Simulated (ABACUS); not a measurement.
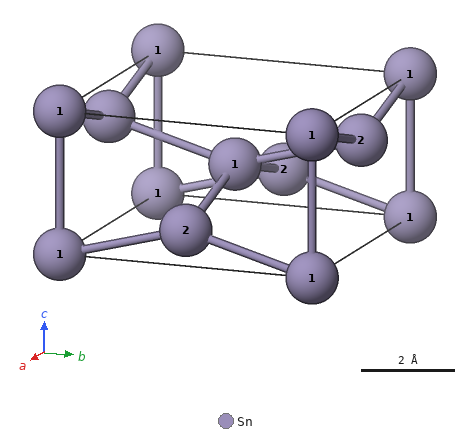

*The structure (ball-and-stick view of the cell 2 times as large as that of the calculation, set on its symmetry axes, seen slightly off an axis; atoms are numbered from 1 in the order of the input).*

Near neighbours in the crystal (not all of them lie inside the picture): Sn has 6 Sn at 3.05 to 3.20 Å.

# Band-structure run, with input and output: Sn (part 1 of 2)

- system: Sn (2 atoms in the cell)
- method: Kohn-Sham DFT of a periodic cell, PBE, spin-orbit coupling, PseudoDojo NC FR 0.4 PBE standard, no spin polarisation (ABACUS 3.10.1)

The structure derives from a Materials Project entry.

### Input
```python
"""ABACUS run from a structure file: ASE reads it, the script writes STRU, KPT and INPUT."""
import re
import subprocess
from ase.io import read
from ase.units import Bohr

atoms = read("Sn.xyz")
atoms = atoms[(-atoms.numbers).argsort(kind="stable")]  # ABACUS lists atoms element by element
pseudo = {'Sn': 'Sn.upf'}
orbital = {'Sn': 'Sn_confined-atom_8au_2s2p2d.orb'}
magmoms = None
kmesh = [6, 6, 6]
params = {
    'suffix': 'Sn',
    'calculation': 'scf',
    'basis_type': 'lcao',
    'pseudo_dir': './',
    'orbital_dir': './',
    'symmetry': 0,
    'dft_functional': 'pbe',
    'ecutwfc': 100,
    'pseudo_rcut': 10,
    'nspin': 4,
    'nbands': 48,
    'ks_solver': 'genelpa',
    'smearing_method': 'fd',
    'smearing_sigma': 0.00367493,
    'scf_thr': 1e-07,
    'scf_nmax': 100,
    'mixing_type': 'broyden',
    'mixing_beta': 0.4,
    'cal_force': 1,
    'cal_stress': 1,
    'noncolin': 0,
    'lspinorb': 1,
    'out_mul': 1,
    'out_chg': 1,
    'out_pot': 2,
    'out_elf': 0,
}

symbols = atoms.get_chemical_symbols()
elements = list(dict.fromkeys(symbols))
lines = ["ATOMIC_SPECIES"] + [f"{e} {atoms.get_masses()[symbols.index(e)]:.4f} {pseudo[e]}" for e in elements]
if orbital:
    lines += ["", "NUMERICAL_ORBITAL"] + [orbital[e] for e in elements]
lines += ["", "LATTICE_CONSTANT", f"{1 / Bohr:.10f}", "", "LATTICE_VECTORS"]
lines += [" ".join(f"{x:.10f}" for x in v) for v in atoms.cell]
lines += ["", "ATOMIC_POSITIONS", "Direct"]
for e in elements:
    lines += ["", e, "0.0", str(symbols.count(e))]
    for i, p in enumerate(atoms.get_scaled_positions(wrap=False)):
        if symbols[i] == e:
            mag = "" if magmoms is None else " mag " + " ".join(str(x) for x in (magmoms[i] if isinstance(magmoms[i], list) else [magmoms[i]]))
            lines.append(" ".join(f"{x:.10f}" for x in p) + " 1 1 1" + mag)
open("STRU", "w").write("\n".join(lines) + "\n")
open("KPT", "w").write("K_POINTS\n0\nGamma\n%d %d %d 0 0 0\n" % tuple(kmesh))
open("INPUT", "w").write("INPUT_PARAMETERS\n" + "".join(f"{k:<20s}{v}\n" for k, v in params.items()))

done = subprocess.run(['mpirun', '-np', '4', 'abacus'])
if done.returncode:
    raise SystemExit(done.returncode)
log = open("OUT.Sn/running_scf.log").read()
print("final energy (eV):", re.findall(r"FINAL_ETOT_IS (\S+)", log))
```

### File Sn.xyz
```
2
Lattice="-2.9401404553 2.9401404553 1.5993019889 2.9401404553 -2.9401404553 1.5993019889 2.9401404553 2.9401404553 -1.5993019889" Properties=species:S:1:pos:R:3 pbc="T T T"
Sn     0.0000000000      0.0000000000      0.0000000000
Sn     0.0000000000      2.9401404553      0.7996509944
```

### File INPUT
```
INPUT_PARAMETERS
suffix              Sn
calculation         scf
basis_type          lcao
pseudo_dir          ./
orbital_dir         ./
symmetry            0
dft_functional      pbe
ecutwfc             100
pseudo_rcut         10
nspin               4
nbands              48
ks_solver           genelpa
smearing_method     fd
smearing_sigma      0.00367493
scf_thr             1e-07
scf_nmax            100
mixing_type         broyden
mixing_beta         0.4
cal_force           1
cal_stress          1
noncolin            0
lspinorb            1
out_mul             1
out_chg             1
out_pot             2
out_elf             0
```

### File STRU
```
ATOMIC_SPECIES
Sn 118.7100 Sn.upf

NUMERICAL_ORBITAL
Sn_confined-atom_8au_2s2p2d.orb

LATTICE_CONSTANT
1.8897261258

LATTICE_VECTORS
-2.9401404553 2.9401404553 1.5993019889
2.9401404553 -2.9401404553 1.5993019889
2.9401404553 2.9401404553 -1.5993019889

ATOMIC_POSITIONS
Direct

Sn
0.0
2
-0.0000000000 0.0000000000 0.0000000000 1 1 1
0.7500000000 0.2500000000 0.5000000000 1 1 1
```

### File KPT
```
K_POINTS
0
Gamma
6 6 6 0 0 0
```

Hardware: 4 threads of AMD EPYC (Zen 5), 16 GiB of memory available, shared host.

Run as:
```bash
OMP_NUM_THREADS=1 python run_abacus.py > log
```

### Log
```
ABACUS v3.10.1

               Atomic-orbital Based Ab-initio Computation at UStc

 ------------------------------------------------------------------------------------

 READING GENERAL INFORMATION
                           global_out_dir = OUT.Sn/
                           global_in_card = INPUT
                               pseudo_dir = ./
                              orbital_dir = ./
                                    DSIZE = 4
                                    GSIZE = 1

 READING UNITCELL INFORMATION
                                    ntype = 1
                  lattice constant (Bohr) = 1.88973
              lattice constant (Angstrom) = 1

 READING ATOM TYPE 1
                               atom label = Sn
                      L=0, number of zeta = 2
                      L=1, number of zeta = 2
                      L=2, number of zeta = 2
             number of atom for this type = 2
               magnetization of element 1 = [ 0, 0, 0 ]

                        TOTAL ATOM NUMBER = 2
DIRECT COORDINATES
    atom                   x                   y                   z     mag                  vx                  vy                  vz
taud_Sn1            0.0000000000        0.0000000000        0.0000000000  0.0000        0.0000000000        0.0000000000        0.0000000000
taud_Sn2            0.7500000000        0.2500000000        0.5000000000  0.0000        0.0000000000        0.0000000000        0.0000000000

                          Volume (Bohr^3) = 373.184
                             Volume (A^3) = 55.3001

 Lattice vectors: (Cartesian coordinate: in unit of a_0)
             -2.94014            +2.94014             +1.5993
             +2.94014            -2.94014             +1.5993
             +2.94014            +2.94014             -1.5993
 Reciprocal vectors: (Cartesian coordinate: in unit of 2 pi/a_0)
                   +0            +0.17006           +0.312636
             +0.17006                  +0           +0.312636
             +0.17006            +0.17006                  +0
 The esolver type has been set to : ksdft_lcao

                PAO radial cut off (Bohr) = 10

 Read in pseudopotential file is Sn.upf
                     pseudopotential type = NC
          exchange-correlation functional = PBE
                 nonlocal core correction = 1
                        valence electrons = 14
                                     lmax = 2
                           number of zeta = 5
                     number of projectors = 10
                           L of projector = 0
                           L of projector = 0
                           L of projector = 1
                           L of projector = 1
                           L of projector = 1
                           L of projector = 1
                           L of projector = 2
                           L of projector = 2
                           L of projector = 2
                           L of projector = 2
     initial pseudo atomic orbital number = 36

 SETUP THE ELECTRONS NUMBER
            electron number of element Sn = 14
      total electron number of element Sn = 28
            AUTOSET number of electrons:  = 28
                           occupied bands = 28
                                   NLOCAL = 72
                                   NBANDS = 48
                                   NBANDS = 48
                                   NLOCAL = 72

%%%%%%%%%%%%%%%%%%%%%%%%%%%%%%%%%%%%%%%%%%%%%%%%%%%%%%%%%%%%%%%%%%%%%%%%%%%%%%%%%%%%%%%%%%%%%%%%%%%%%%%%%%
 Warning: the number of valence electrons in pseudopotential > 4 for Sn: [Kr] 4d10 5s2 5p2
 Pseudopotentials with additional electrons can yield (more) accurate outcomes, but may be less efficient.
 If you're confident that your chosen pseudopotential is appropriate, you can safely ignore this warning.
%%%%%%%%%%%%%%%%%%%%%%%%%%%%%%%%%%%%%%%%%%%%%%%%%%%%%%%%%%%%%%%%%%%%%%%%%%%%%%%%%%%%%%%%%%%%%%%%%%%%%%%%%%

 SETUP THE PLANE WAVE BASIS
 energy cutoff for charge/potential (unit:Ry) = 400
            fft grid for charge/potential = [ 54, 54, 54 ]
                        fft grid division = [ 2, 2, 2 ]
        big fft grid for charge/potential = [ 27, 27, 27 ]
                                     nbxx = 5103
                                     nrxx = 40824

 SETUP PLANE WAVES FOR CHARGE/POTENTIAL
                    number of plane waves = 50363
                         number of sticks = 1513

 PARALLEL PW FOR CHARGE/POTENTIAL
     PROC   COLUMNS(POT)             PW
        1            378          12590
        2            378          12591
        3            378          12591
        4            379          12591
 --------------- sum -------------------
        4           1513          50363
                            number of |g| = 2546
                                  max |g| = 36.1723
                                  min |g| = 0

----------- Double Check Mixing Parameters Begin ------------
mixing_type: broyden
mixing_beta: 0.4
mixing_gg0: 1
mixing_gg0_min: 0.1
mixing_beta_mag: 1.6
mixing_gg0_mag: 0
mixing_ndim: 8
----------- Double Check Mixing Parameters End ------------

 SETUP K-POINTS
                                    nspin = 4
                   Input type of k points = Monkhorst-Pack(Gamma)
                                   nkstot = 216
K-POINTS DIRECT COORDINATES
 KPOINTS    DIRECT_X    DIRECT_Y    DIRECT_Z  WEIGHT
       1  0.00000000  0.00000000  0.00000000  0.0046
       2  0.16666667  0.00000000  0.00000000  0.0046
       3  0.33333333  0.00000000  0.00000000  0.0046
       4  0.50000000  0.00000000  0.00000000  0.0046
       5  0.66666667  0.00000000  0.00000000  0.0046
       6  0.83333333  0.00000000  0.00000000  0.0046
       7  0.00000000  0.16666667  0.00000000  0.0046
       8  0.16666667  0.16666667  0.00000000  0.0046
       9  0.33333333  0.16666667  0.00000000  0.0046
      10  0.50000000  0.16666667  0.00000000  0.0046
      11  0.66666667  0.16666667  0.00000000  0.0046
      12  0.83333333  0.16666667  0.00000000  0.0046
      13  0.00000000  0.33333333  0.00000000  0.0046
      14  0.16666667  0.33333333  0.00000000  0.0046
      15  0.33333333  0.33333333  0.00000000  0.0046
      16  0.50000000  0.33333333  0.00000000  0.0046
      17  0.66666667  0.33333333  0.00000000  0.0046
      18  0.83333333  0.33333333  0.00000000  0.0046
      19  0.00000000  0.50000000  0.00000000  0.0046
      20  0.16666667  0.50000000  0.00000000  0.0046
      21  0.33333333  0.50000000  0.00000000  0.0046
      22  0.50000000  0.50000000  0.00000000  0.0046
      23  0.66666667  0.50000000  0.00000000  0.0046
      24  0.83333333  0.50000000  0.00000000  0.0046
      25  0.00000000  0.66666667  0.00000000  0.0046
      26  0.16666667  0.66666667  0.00000000  0.0046
      27  0.33333333  0.66666667  0.00000000  0.0046
      28  0.50000000  0.66666667  0.00000000  0.0046
      29  0.66666667  0.66666667  0.00000000  0.0046
      30  0.83333333  0.66666667  0.00000000  0.0046
[... 186 further k points ...]

           k-point number in this process = 216
       minimum distributed K point number = 216

[... K-POINTS CARTESIAN COORDINATES: 216 rows ...]

[... K-POINTS DIRECT COORDINATES: 216 rows ...]

 SETUP PLANE WAVES FOR WAVE FUNCTIONS
     energy cutoff for wavefunc (unit:Ry) = 100
              fft grid for wave functions = [ 54, 54, 54 ]
                    number of plane waves = 11479
                         number of sticks = 565

 PARALLEL PW FOR WAVE FUNCTIONS
     PROC   COLUMNS(POT)             PW
        1            141           2869
        2            141           2869
        3            141           2871
        4            142           2870
 --------------- sum -------------------
        4            565          11479

 SET NONLOCAL PSEUDOPOTENTIAL PROJECTORS
 max number of nonlocal projetors among all species is 10

 -------------------------------------------
 SELF-CONSISTENT
 -------------------------------------------

 SETUP SEARCHING RADIUS FOR PROGRAM TO SEARCH ADJACENT ATOMS
                  longest orb rcut (Bohr) = 8
   longest nonlocal projector rcut (Bohr) = 2.66
                     search radius (Bohr) = 21.3
              searching radius is (Bohr)) = 21.3
         searching radius unit is (Bohr)) = 1.89
                         PeriodicBoundary = 1
                        Radius(unit:lat0) = 11.3
                                   glayer = [ 6, 6, 4 ]
                             glayer_minus = [ 5, 5, 3 ]

Find the coordinate range of the input atom(unit:lat0).
                                  min_tau = [ -38.2, -38.2, -20.8 ]
                                  max_tau = [ 38.2, 41.2, 21.6 ]
                                BoxNumber = [ 11, 11, 7 ]

 SETUP EXTENDED REAL SPACE GRID FOR GRID INTEGRATION
                          real space grid = [ 54, 54, 54 ]
                 big cell numbers in grid = [ 27, 27, 27 ]
             meshcell numbers in big cell = [ 2, 2, 2 ]
                        extended fft grid = [ 41, 41, 28 ]
                dimension of extened grid = [ 110, 110, 84 ]
                            UnitCellTotal = 125
              Atom number in sub-FFT-grid = 2
    Local orbitals number in sub-FFT-grid = 72
                                ParaV.nnr = 73224
                                 init_chg = atomic

 LCAO ALGORITHM --------------- ION=   1  ELEC=   1--------------------------------
total magnetism (Bohr mag/cell)	-9.15937e-16	5.54466e-17	1.20853e-15
       absolute magnetism (Bohr mag/cell) = 4.23397e-15

 Density error is 0.0172242299356
----------------------------------------------------------
     Energy           Rydberg                 eV
----------------------------------------------------------
 E_KohnSham     -315.0578515821      -4286.5819811543
 E_Harris       -315.8670088957      -4297.5911311980
 E_Fermi        0.8091596661         11.0091820513
----------------------------------------------------------

 LCAO ALGORITHM --------------- ION=   1  ELEC=   2--------------------------------
total magnetism (Bohr mag/cell)	1.09109e-15	3.57759e-16	-2.61689e-16
       absolute magnetism (Bohr mag/cell) = 5.32389e-15

 Density error is 0.0103745447829
----------------------------------------------------------
     Energy           Rydberg                 eV
----------------------------------------------------------
 E_KohnSham     -315.0576744715      -4286.5795714414
 E_Harris       -315.4504016856      -4291.9228993126
 E_Fermi        0.8072362236         10.9830122726
----------------------------------------------------------

 LCAO ALGORITHM --------------- ION=   1  ELEC=   3--------------------------------
total magnetism (Bohr mag/cell)	-4.25206e-16	8.03016e-17	-1.99713e-15
       absolute magnetism (Bohr mag/cell) = 4.25804e-15

 Density error is 0.00250871507319
----------------------------------------------------------
     Energy           Rydberg                 eV
----------------------------------------------------------
 E_KohnSham     -315.0578937215      -4286.5825544903
 E_Harris       -315.0220272712      -4286.0945663991
 E_Fermi        0.8052949701         10.9566001643
----------------------------------------------------------

 LCAO ALGORITHM --------------- ION=   1  ELEC=   4--------------------------------
total magnetism (Bohr mag/cell)	5.23656e-16	-5.03298e-16	-2.85173e-15
       absolute magnetism (Bohr mag/cell) = 5.09346e-15

 Density error is 0.000162099639558
----------------------------------------------------------
     Energy           Rydberg                 eV
----------------------------------------------------------
 E_KohnSham     -315.0578959175      -4286.5825843688
 E_Harris       -315.0521644941      -4286.5046043537
 E_Fermi        0.8054236624         10.9583511125
----------------------------------------------------------

 LCAO ALGORITHM --------------- ION=   1  ELEC=   5--------------------------------
total magnetism (Bohr mag/cell)	-7.36795e-16	7.95505e-16	2.7495e-15
       absolute magnetism (Bohr mag/cell) = 4.86966e-15

 Density error is 5.00029450543e-05
----------------------------------------------------------
     Energy           Rydberg                 eV
----------------------------------------------------------
 E_KohnSham     -315.0578959433      -4286.5825847196
 E_Harris       -315.0573949547      -4286.5757684201
 E_Fermi        0.8054713157         10.9589994690
----------------------------------------------------------

 LCAO ALGORITHM --------------- ION=   1  ELEC=   6--------------------------------
total magnetism (Bohr mag/cell)	1.19347e-16	9.55237e-16	-1.81645e-16
       absolute magnetism (Bohr mag/cell) = 4.3207e-15

 Density error is 9.88388141661e-06
----------------------------------------------------------
     Energy           Rydberg                 eV
----------------------------------------------------------
 E_KohnSham     -315.0578959444      -4286.5825847349
 E_Harris       -315.0576237885      -4286.5788818638
 E_Fermi        0.8054826861         10.9591541718
----------------------------------------------------------
```
